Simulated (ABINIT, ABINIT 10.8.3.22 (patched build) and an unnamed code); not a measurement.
# Be2C (Fm-3m): one GW calculation in two programs

At matched settings, how closely do two programs agree for Be2C (Fm-3m)?

Method: PBE and many-body steps on it, plane waves, in ABINIT 10.8.3.22 (patched build) and the unnamed code.

The database entry behind the starting cell differs from later determinations by our own check (0.1 to 0.3 % short, probably kX units), so it need not match the best structure at ambient conditions.

**1. Starting point**

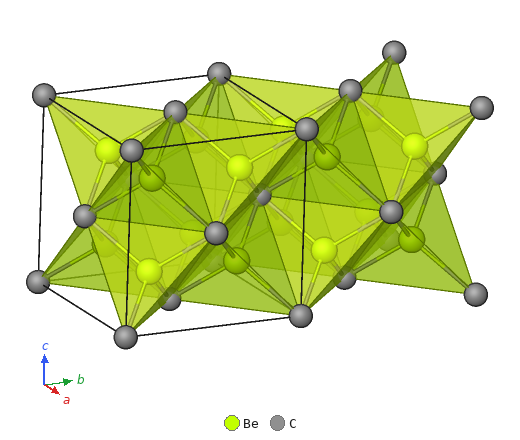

Start, viewed slightly off an axis; beryllium green, carbon grey. 1×2×1 cells are drawn. This picture shows the conventional cell, with its axes. Some periodic images of atoms are drawn too.

Coordinates:

```cif
data_structure
_symmetry_space_group_name_H-M 'P 1'
_symmetry_Int_Tables_number 1
_cell_length_a 3.0618
_cell_length_b 3.0618
_cell_length_c 3.0618
_cell_angle_alpha 60.000
_cell_angle_beta 60.000
_cell_angle_gamma 60.000
_cell_volume 20.30
loop_
_atom_site_label
_atom_site_type_symbol
_atom_site_fract_x
_atom_site_fract_y
_atom_site_fract_z
_atom_site_occupancy
Be1 Be 0.25000 0.25000 0.25000 1
Be2 Be 0.75000 0.75000 0.75000 1
C3 C 0.00000 0.00000 0.00000 1
```

The cell and positions come from the Crystallography Open Database and are kept as given unless a step says otherwise.

**2. Empty states on the mesh, 4×4×4 mesh, 72 bands**

This step: ABINIT 10.8.3.22 (patched build); DFT, PBE, plane waves, norm-conserving pseudopotentials.

The sums over transitions need many empty states on a uniform mesh; this step solves for them.

run.abi

```
acell 3*1.0 Angstrom
rprim 
  -0.000000000000 2.165000000000 2.165000000000
  2.165000000000 0.000000000000 2.165000000000
  2.165000000000 2.165000000000 -0.000000000000
ntypat 2
znucl 4 6
natom 3
typat 1 1 2
xred 
  0.250000000000 0.250000000000 0.250000000000
  0.750000000000 0.750000000000 0.750000000000
  0.000000000000 0.000000000000 0.000000000000
pp_dirpath "pseudos"
pseudos "Be.upf, C.upf"
ecut 38
ngkpt 4 4 4
nshiftk 1
shiftk 0 0 0
kptopt 1
chksymbreak 0
iscf -2
irdden 1
istwfk *1
nband 72
nbdbuf 6
tolwfr 1e-09
nstep 60
prtvol 0
indata_prefix "in"
outdata_prefix "out"
tmpdata_prefix "tmp"
```

On the command line:

```
> abinit run.abi > log
```

Numbers of over 12 decimals in the logs are rounded to 6 here.

Output:

```text
.Version 10.8.3.22 of ABINIT. v10.8.2 released Aug 2026.

 Symmetries : space group Fm -3 m (#225); Bravais cF (face-center cubic)
[... echo of the input left out ...]
== DATASET  1 ==================================================================
-   mpi_nproc: 1, omp_nthreads: -1 (-1 if OMP is not activated)

--- !DatasetInfo
iteration_state: {dtset: 1, }
dimensions: {natom: 3, nkpt: 8, mband: 72, nsppol: 1, nspinor: 1, nspden: 1, mpw: 1540, }
cutoff_energies: {ecut:  38.0, pawecutdg:  -1.0, }
[...]
3.17327    3.17327    3.17672    3.72309    3.93091    4.09955    4.09955    4.09955
   4.28677    4.28677    4.42579    4.42579    4.42579    4.67263    4.67263    4.67745
 prteigrs : prtvol=0 or 1, do not print more k-points.

== END DATASET(S) ==============================================================
================================================================================

 -outvars: echo values of variables after computation  --------
            nband          72
             nkpt           8
          spgroup         225
 [... the other variables as echoed above ...]

 Calculation completed.
```

Elapsed: 17 s, on 1 MPI rank of Arm Neoverse V1, shared host; peak memory 0.07 GiB.

This step gave:

```
gap                                                           : 1.174 eV
k of the valence top                                          : 0, 0, 0
k of the conduction bottom                                    : 0.5, 0.5, 0
least direct gap                                              : 4.172 eV
k points computed                                             : 8
lowest point of the top converged band, above the valence top : 102.4375 eV
```

On this mesh the gap is 1.174 eV.

The density comes from a self-consistent run that is not shown.

**3. Screening, 4×4×4 mesh, 30 bands, screening to 141.5 eV**

The RPA dielectric matrix is built and inverted for each q.

This step: RPA screening on PBE, plane waves, norm-conserving pseudopotentials.

run.abi: that of step 2 with these lines changed.

```diff
@@ -21,10 +21,11 @@
 chksymbreak 0
-iscf -2
-irdden 1
 istwfk *1
-nband 72
-nbdbuf 6
-tolwfr 1e-09
-nstep 60
-prtvol 0
+occopt 1
+irdwfk 1
+optdriver 3
+nband 30
+ecuteps 5.2
+inclvkb 2
+awtr 1
+symchi 1
 indata_prefix "in"
```

On the command line:

```
> abinit run.abi > log
```

Output:

```text
.Version 10.8.3.22 of ABINIT. v10.8.2 released Aug 2026.

 Symmetries : space group Fm -3 m (#225); Bravais cF (face-center cubic)
[... echo of the input left out ...]
== DATASET  1 ==================================================================
-   mpi_nproc: 1, omp_nthreads: -1 (-1 if OMP is not activated)

--- !DatasetInfo
iteration_state: {dtset: 1, }
dimensions: {natom: 3, nkpt: 8, mband: 30, nsppol: 1, nspinor: 1, nspden: 1, mpw: 1540, }
cutoff_energies: {ecut:  38.0, pawecutdg:  -1.0, }
electrons: {nelect:   1.20000000E+01, charge:   0.00000000E+00, occopt:   1.00000000E+00, tsmear:   1.00000000E-02, }

 SCREENING: Calculation of the susceptibility and dielectric matrices

 Based on a program developped by R.W. Godby, V. Olevano, G. Onida, and L. Reining.
 Incorporated in ABINIT by V. Olevano, G.-M. Rignanese, and M. Torrent.
.Using double precision arithmetic ; gwpc =  8

[... cell and pseudopotentials left out ...]
--------------------------------------------------------------------------------

 ==== K-mesh for the wavefunctions ====
 Number of points in the irreducible wedge :     8
[... list of points left out ...]
 Together with 48 symmetry operations and time-reversal symmetry
 yields    64 points in the full Brillouin Zone.

 ==== Q-mesh for the screening function ====
 Number of points in the irreducible wedge :     8
[... list of points left out ...]
 Together with 48 symmetry operations and time-reversal symmetry
 yields    64 points in the full Brillouin Zone.

 setmesh: FFT mesh size selected  =    24x   24x   24
          total number of points  =        13824

 vcoul_init : cutoff-mode = AUXILIARY_FUNCTION
 q-points for optical limit:   1
     1)      0.000010    0.000020    0.000030

- screening: taking advantage of time-reversal symmetry
- Maximum band index for partially occupied states nbvw = 6
- Remaining bands to be divided among processors   nbcw = 24
- Number of bands treated by each node ~24

 Number of electrons calculated from density =   12.0000; Expected =   12.0000
 average of density, n =  0.087616
 r_s =    1.3967
 omega_plasma =   28.5526 [eV]

 calculating chi0 at frequencies [eV] :
  1    0.000000E+00    0.000000E+00
  2    0.000000E+00    2.855263E+01

--------------------------------------------------------------------------------
  q-point number  1        q = ( 0.000000, 0.000000, 0.000000) [r.l.u.]
--------------------------------------------------------------------------------
[... chi0 elements left out ...]
 For q-point:  0.000010 0.000020 0.000030
  dielectric constant =   8.2592
  dielectric constant without local fields =   9.0163

  Average fulfillment of the sum rule on Im[epsilon] for q-point    1 :     51.53  [%]
[... wings left out ...]
  q-point number  2        q = ( 0.250000, 0.000000, 0.000000) [r.l.u.]
--------------------------------------------------------------------------------
[... chi0 elements left out ...]
  Average fulfillment of the sum rule on Im[epsilon] for q-point    2 :     71.07  [%]

 [... 6 further q-points ...]
```

Elapsed: 6 s, on 1 MPI rank; peak memory 0.12 GiB.

This step gave:

```yaml
eps_infinity_with_local_fields_on_this_mesh_along_the_program_s_q_direction: 8.259
the_same_without_local_fields: 9.016
plasma_frequency: 28.55 eV
plane_waves_in_the_screening_matrix: 65
```

Local fields lower ε∞ by 8 %. On a Γ-centred mesh this coarse the value itself is usually too large, while a short band sum pulls it down.

**4. ABINIT, norm-conserving, Godby-Needs plasmon pole**

The self-energy is evaluated for the states that the input lists, and the levels follow from it, in one-shot runs by the linearised quasiparticle equation.

This step: G0W0 on PBE, plane waves, norm-conserving pseudopotentials.

run.abi: that of step 3 with these lines changed.

```diff
@@ -24,8 +24,17 @@
 irdwfk 1
-optdriver 3
+optdriver 4
 nband 30
+gwcalctyp 0
+ecutsigx 38
+symsigma 1
+nkptgw 2
+kptgw 
+  0.0000000000 0.0000000000 0.0000000000
+  0.5000000000 0.5000000000 0.0000000000
+bdgw 
+  4 9
+  5 8
 ecuteps 5.2
-inclvkb 2
-awtr 1
-symchi 1
+irdscr 1
+ppmodel 1
 indata_prefix "in"
```

On the command line:

```
> abinit run.abi > log
```

Output:

```text
.Version 10.8.3.22 of ABINIT. v10.8.2 released Aug 2026.

 Symmetries : space group Fm -3 m (#225); Bravais cF (face-center cubic)
[... echo of the input left out ...]
== DATASET  1 ==================================================================
-   mpi_nproc: 1, omp_nthreads: -1 (-1 if OMP is not activated)

--- !DatasetInfo
iteration_state: {dtset: 1, }
dimensions: {natom: 3, nkpt: 8, mband: 30, nsppol: 1, nspinor: 1, nspden: 1, mpw: 1540, }
cutoff_energies: {ecut:  38.0, pawecutdg:  -1.0, }
electrons: {nelect:   1.20000000E+01, charge:   0.00000000E+00, occopt:   1.00000000E+00, tsmear:   1.00000000E-02, }

 SIGMA: Calculation of the GW corrections

 Based on a program developped by R.W. Godby, V. Olevano, G. Onida, and L. Reining.
 Incorporated in ABINIT by V. Olevano, G.-M. Rignanese, and M. Torrent.
.Using double precision arithmetic ; gwpc =  8

[... cell and pseudopotentials left out ...]
--------------------------------------------------------------------------------

 ==== K-mesh for the wavefunctions ====
 Number of points in the irreducible wedge :     8
[... list of points left out ...]
 Together with 48 symmetry operations and time-reversal symmetry
 yields    64 points in the full Brillouin Zone.

 ==== Q-mesh for screening function ====
 Number of points in the irreducible wedge :     8
[... list of points left out ...]
 Together with 48 symmetry operations and time-reversal symmetry
 yields    64 points in the full Brillouin Zone.

 vcoul_init : cutoff-mode = AUXILIARY_FUNCTION
 q-points for optical limit:   1
     1)      0.000010    0.000020    0.000030
 setmesh: FFT mesh size selected  =    36x   36x   36
          total number of points  =        46656

 Number of electrons calculated from density =   12.0000; Expected =   12.0000
 average of density, n =  0.087616
 r_s =    1.3967
 omega_plasma =   28.5526 [eV]

 === KS Band Gaps ===
  >>>> For spin  1
   Minimum direct gap =   4.1717 [eV], located at k-point      :   0.0000  0.0000  0.0000
   Fundamental gap    =   1.1744 [eV], Top of valence bands at :   0.0000  0.0000  0.0000
                                       Bottom of conduction at :   0.5000  0.5000  0.0000
 SIGMA fundamental parameters:
 PLASMON POLE MODEL  1
 number of plane-waves for SigmaX                 1471
 number of plane-waves for SigmaC and W             65
 number of plane-waves for wavefunctions          1471
 number of bands                                    30
 number of independent spin polarizations            1
 number of spinorial components                      1
 number of k-points in IBZ                           8
 number of q-points in IBZ                           8
 number of symmetry operations                      48
 number of k-points in BZ                           64
 number of q-points in BZ                           64
 number of frequencies for dSigma/dE                 9
 frequency step for dSigma/dE [eV]                0.25
 number of omega for Sigma on real axis              0
 max omega for Sigma on real axis  [eV]           0.00
 zcut for avoiding poles [eV]                     0.10

 EPSILON^-1 parameters (SCR file):
 dimension of the eps^-1 matrix on file             65
 dimension of the eps^-1 matrix used                65
 number of plane-waves for wavefunctions          1471
 number of bands                                    30
 number of q-points in IBZ                           8
 number of frequencies                               2
 number of real frequencies                          1
 number of imag frequencies                          1

 matrix elements of self-energy operator (all in [eV])

 Perturbative Calculation

--- !SelfEnergy_ee
iteration_state: {dtset: 1, }
kpoint     : [   0.000,    0.000,    0.000, ]
spin       : 1
KS_gap     :    4.172
QP_gap     :    5.106
Delta_QP_KS:    0.934
data: !SigmaeeData |
     Band     E0 <VxcDFT>   SigX SigC(E0)      Z dSigC/dE  Sig(E)    E-E0       E
        4   8.015 -15.028 -17.183   2.243   0.806  -0.240 -14.958   0.071   8.085
        5   8.015 -15.028 -17.183   2.243   0.806  -0.240 -14.958   0.071   8.085
        6   8.015 -15.028 -17.183   2.243   0.806  -0.240 -14.958   0.071   8.085
        7  12.187 -11.931  -6.659  -4.057   0.827  -0.209 -10.926   1.005  13.192
        8  12.187 -11.931  -6.659  -4.057   0.827  -0.209 -10.926   1.005  13.192
        9  12.187 -11.931  -6.659  -4.057   0.827  -0.209 -10.926   1.005  13.192

--- !SelfEnergy_ee
iteration_state: {dtset: 1, }
kpoint     : [   0.500,    0.500,    0.000, ]
spin       : 1
KS_gap     :    5.895
QP_gap     :    6.826
Delta_QP_KS:    0.931
data: !SigmaeeData |
     Band     E0 <VxcDFT>   SigX SigC(E0)      Z dSigC/dE  Sig(E)    E-E0       E
        5   3.294 -13.356 -17.222   3.372   0.791  -0.264 -13.747  -0.391   2.903
        6   3.294 -13.356 -17.222   3.372   0.791  -0.264 -13.747  -0.391   2.903
        7   9.189 -11.110  -6.719  -3.739   0.828  -0.208 -10.570   0.540   9.729
        8  13.803 -12.523  -6.887  -4.485   0.821  -0.218 -11.578   0.945  14.747

== END DATASET(S) ==============================================================
================================================================================

 -outvars: echo values of variables after computation  --------
           etotal      0.0000000000E+00
            nband          30
             nkpt           8
          spgroup         225
 [... the other variables as echoed above ...]

 Calculation completed.
```

Elapsed: 3 s, on 1 MPI rank; peak memory 0.13 GiB.

This step gave:

| Quantity | Value |
| --- | --- |
| G0W0 gap on the points computed | 1.644 eV |
| starting gap on the mesh | 1.174 eV |
| k of the valence top | 0, 0, 0 |
| k of the conduction bottom | 0.5, 0.5, 0 |
| Z at the valence top | 0.806 |
| Z at the conduction bottom | 0.828 |
| least direct G0W0 gap on the computed points | 5.107 eV |

The gap on the mesh goes from 1.17 eV to 1.64 eV, a correction of +0.47 eV.

**5. Screening, 4×4×4 mesh, 30 bands, screening to 141.5 eV**

This step: RPA screening on PBE, plane waves, norm-conserving pseudopotentials.

run.abi: that of step 4 with these lines changed.

```diff
@@ -24,17 +24,14 @@
 irdwfk 1
-optdriver 4
+optdriver 3
 nband 30
-gwcalctyp 0
-ecutsigx 38
-symsigma 1
-nkptgw 2
-kptgw 
-  0.0000000000 0.0000000000 0.0000000000
-  0.5000000000 0.5000000000 0.0000000000
-bdgw 
-  4 9
-  5 8
 ecuteps 5.2
-irdscr 1
-ppmodel 1
+inclvkb 2
+awtr 1
+symchi 1
+gwcalctyp 2
+nfreqre 16
+freqremax 40 eV
+nfreqim 8
+spmeth 1
+nomegasf 120
 indata_prefix "in"
```

On the command line:

```
> abinit run.abi > log
```

Output:

```text
.Version 10.8.3.22 of ABINIT. v10.8.2 released Aug 2026.

 Symmetries : space group Fm -3 m (#225); Bravais cF (face-center cubic)
[... echo of the input left out ...]
== DATASET  1 ==================================================================
-   mpi_nproc: 1, omp_nthreads: -1 (-1 if OMP is not activated)

--- !DatasetInfo
iteration_state: {dtset: 1, }
dimensions: {natom: 3, nkpt: 8, mband: 30, nsppol: 1, nspinor: 1, nspden: 1, mpw: 1540, }
cutoff_energies: {ecut:  38.0, pawecutdg:  -1.0, }
electrons: {nelect:   1.20000000E+01, charge:   0.00000000E+00, occopt:   1.00000000E+00, tsmear:   1.00000000E-02, }

 SCREENING: Calculation of the susceptibility and dielectric matrices

 Based on a program developped by R.W. Godby, V. Olevano, G. Onida, and L. Reining.
 Incorporated in ABINIT by V. Olevano, G.-M. Rignanese, and M. Torrent.
.Using double precision arithmetic ; gwpc =  8

[... cell and pseudopotentials left out ...]
--------------------------------------------------------------------------------

 ==== K-mesh for the wavefunctions ====
 Number of points in the irreducible wedge :     8
[... list of points left out ...]
 Together with 48 symmetry operations and time-reversal symmetry
 yields    64 points in the full Brillouin Zone.

 ==== Q-mesh for the screening function ====
 Number of points in the irreducible wedge :     8
[... list of points left out ...]
 Together with 48 symmetry operations and time-reversal symmetry
 yields    64 points in the full Brillouin Zone.

 setmesh: FFT mesh size selected  =    24x   24x   24
          total number of points  =        13824

 vcoul_init : cutoff-mode = AUXILIARY_FUNCTION
 q-points for optical limit:   1
     1)      0.000010    0.000020    0.000030

- screening: taking advantage of time-reversal symmetry
- Maximum band index for partially occupied states nbvw = 6
- Remaining bands to be divided among processors   nbcw = 24
- Number of bands treated by each node ~24

 Number of electrons calculated from density =   12.0000; Expected =   12.0000
 average of density, n =  0.087616
 r_s =    1.3967
 omega_plasma =   28.5526 [eV]

 calculating chi0 at frequencies [eV] :
  1    0.000000E+00    0.000000E+00
  2    2.666667E+00    0.000000E+00
  3    5.333333E+00    0.000000E+00
[...]
23    0.000000E+00    7.271857E+01
 24    0.000000E+00    1.023885E+02

--------------------------------------------------------------------------------
  q-point number  1        q = ( 0.000000, 0.000000, 0.000000) [r.l.u.]
--------------------------------------------------------------------------------
[... chi0 elements left out ...]
  [... further frequencies ...]

 No. of calculated frequencies >  15, stop printing
 For q-point:  0.000010 0.000020 0.000030
  dielectric constant =   8.3343
  dielectric constant without local fields =   9.1033

  Average fulfillment of the sum rule on Im[epsilon] for q-point    1 :     51.52  [%]
[... wings left out ...]
  q-point number  2        q = ( 0.250000, 0.000000, 0.000000) [r.l.u.]
--------------------------------------------------------------------------------
[... chi0 elements left out ...]
  [... further frequencies ...]

 No. of calculated frequencies >  15, stop printing
  Average fulfillment of the sum rule on Im[epsilon] for q-point    2 :     71.07  [%]

 [... 6 further q-points ...]
```

Wall time 7.2 s (1 MPI rank); peak memory 0.13 GiB.

This step gave:

```yaml
eps_infinity_with_local_fields_on_this_mesh_along_the_program_s_q_direction: 8.334
the_same_without_local_fields: 9.103
plasma_frequency: 28.55 eV
plane_waves_in_the_screening_matrix: 65
```

(Continued in part 2 of 2.)

[Paths, hosts, dates, memory and timing lines, banners, echoed tables and standing remarks are left out of the program output.]

[Logs are printed without paths, hosts, clocks, repeated set-up lines and the standing remarks that a program may print on its own settings, such as how far it seeks lower states.]

[Runs of the session that timed out or met a known fault of the program may be left out.]

[Hosts, paths, dates, database ids (printed as entryN), source tags and the programs' standing remarks are cut or masked in the printed files.]

[G0W0 gaps are taken among the corrected bands and points alone; a level outside them can change the order at an edge.]

[Where the unnamed code stands beside ABINIT at settings called matched, ABINIT's density can come from a denser mesh and the files from another edition; pairs whose starting gaps differed by over 0.03 eV were left out, so agreement reads better than it is.]
